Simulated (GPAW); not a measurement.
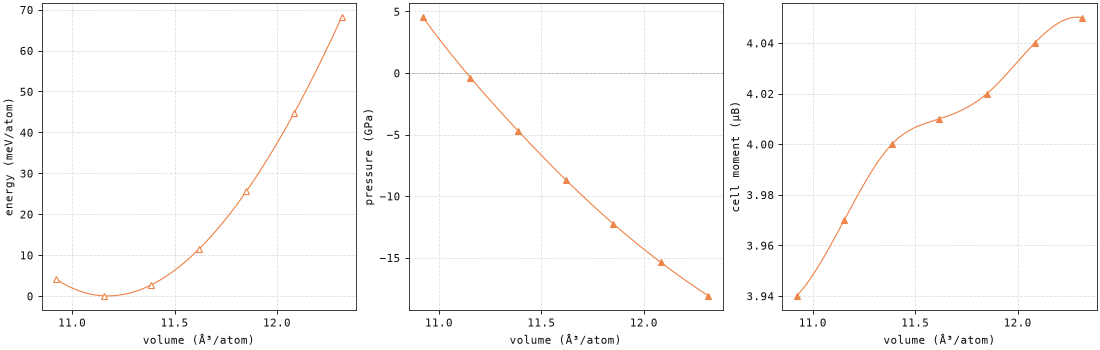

The plot gives the computed energy, pressure and cell moment against volume for MnCo, space group Pm-3m (No. 221).

Cell as given: a = 2.854 Å, b = 2.854 Å, c = 2.854 Å, α = 90.00°, β = 90.00°, γ = 90.00°; 2 atoms.

Calculation (GPAW 26.7.0): PAW DFT in plane waves, on a grid or in atomic orbitals, collinear spins; energies at scaled volumes of the given cell, shape and fractions fixed, counted from the fit's minimum, third-order Birch-Murnaghan fit. Level: PBEsol, collinear spin.

```csv
setting,value
k mesh,9×9×9
occupations,Fermi–Dirac
smearing width,0.05 eV
potentials,PAW data sets made by gpaw setup for the functional
wave cutoff,600 eV
program settings,basis pw
```

### How stiff is the solid, and where is its volume at rest?

A third-order Birch–Murnaghan fit gives V0 = 11.17 Å³/atom, B0 = 221 GPa and B′ = 4.2.

### How does the pressure vary with volume?

It falls from 4.53 GPa at volume 10.92 Å³/atom to −18.11 GPa at 12.32 Å³/atom, and changes sign near 11.14 Å³/atom.

The computed values:

```tsv
volume (Å³/atom)	energy (meV/atom)	pressure (GPa)	cell moment (μB)
10.92	4.08	4.53	3.94
11.15	0.05	-0.38	3.97
11.39	2.74	-4.70	4.00
11.62	11.37	-8.67	4.01
11.85	25.59	-12.25	4.02
12.08	44.78	-15.39	4.04
12.32	68.14	-18.11	4.05
```

Cost: the PBEsol equation of state behind this (2 atoms in its input) took 3.8 min on one thread of Arm Neoverse V2. The host was shared, so the time is rough.
